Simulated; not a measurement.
The structure in question:

```cif
data_structure
_symmetry_space_group_name_H-M 'P 1'
_symmetry_Int_Tables_number 1
_cell_length_a 8.8560
_cell_length_b 8.8560
_cell_length_c 8.8560
_cell_angle_alpha 90.000
_cell_angle_beta 90.000
_cell_angle_gamma 90.000
_cell_volume 694.56
loop_
_atom_site_label
_atom_site_type_symbol
_atom_site_fract_x
_atom_site_fract_y
_atom_site_fract_z
_atom_site_occupancy
Li1 Li 0.12500 0.12500 0.62500 1
Li2 Li 0.62500 0.87500 0.87500 1
Li3 Li 0.87500 0.87500 0.62500 1
Li4 Li 0.37500 0.12500 0.87500 1
Ca1 Ca 0.00000 0.00000 0.00000 1
Ca2 Ca 0.25000 0.75000 0.75000 1
Li5 Li 0.12500 0.62500 0.12500 1
Li6 Li 0.62500 0.37500 0.37500 1
Li7 Li 0.87500 0.37500 0.12500 1
Li8 Li 0.37500 0.62500 0.37500 1
Ca3 Ca 0.00000 0.50000 0.50000 1
Ca4 Ca 0.25000 0.25000 0.25000 1
Li9 Li 0.62500 0.12500 0.12500 1
Li10 Li 0.12500 0.87500 0.37500 1
Li11 Li 0.37500 0.87500 0.12500 1
Li12 Li 0.87500 0.12500 0.37500 1
Ca5 Ca 0.50000 0.00000 0.50000 1
Ca6 Ca 0.75000 0.75000 0.25000 1
Li13 Li 0.62500 0.62500 0.62500 1
Li14 Li 0.12500 0.37500 0.87500 1
Li15 Li 0.37500 0.37500 0.62500 1
Li16 Li 0.87500 0.62500 0.87500 1
Ca7 Ca 0.50000 0.50000 0.00000 1
Ca8 Ca 0.75000 0.25000 0.75000 1
```

Characterise the structure given above.

The material is Li2Ca. The lattice is face-centred cubic and the space group Fd-3m (No. 227). The prototype is cubic Laves phase (C15, MgCu₂ type). The cell has 24 atoms, namely 16 Li, 8 Ca.

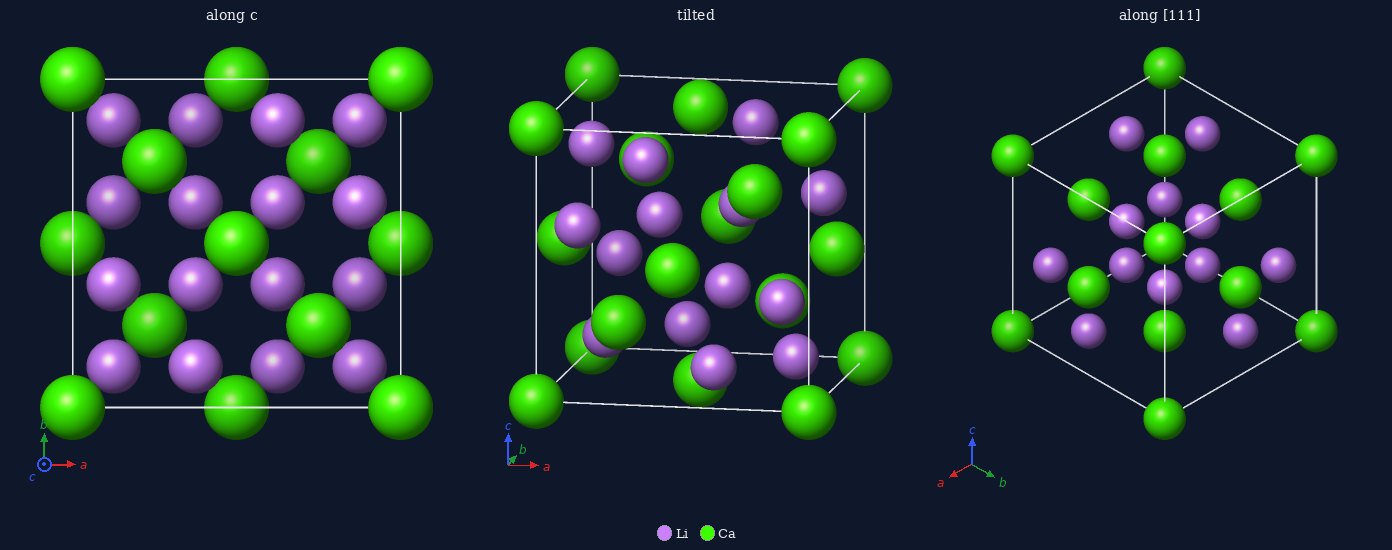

Structure drawing (spheres-only), viewed along the c axis, slightly off an axis and along [111]. The edges of the conventional unit cell are marked.

The model was built from a structure as deposited in the Crystallography Open Database. Earlier steps of the study may have refined or changed the cell and positions. It went into a calculation with the program.

The PBE single point behind this (6 atoms in its input) took 0.87 s (wall time) on 2 threads of Arm Neoverse V2, with a peak memory of 0.39 GiB. The command was `dft run input.yaml --threads 2 --pin off --max-ram 5120MiB --backend cpu --events-out ev --progress --plain --runs-dir out`. The host was shared, so the time is rough. The program was a development build.
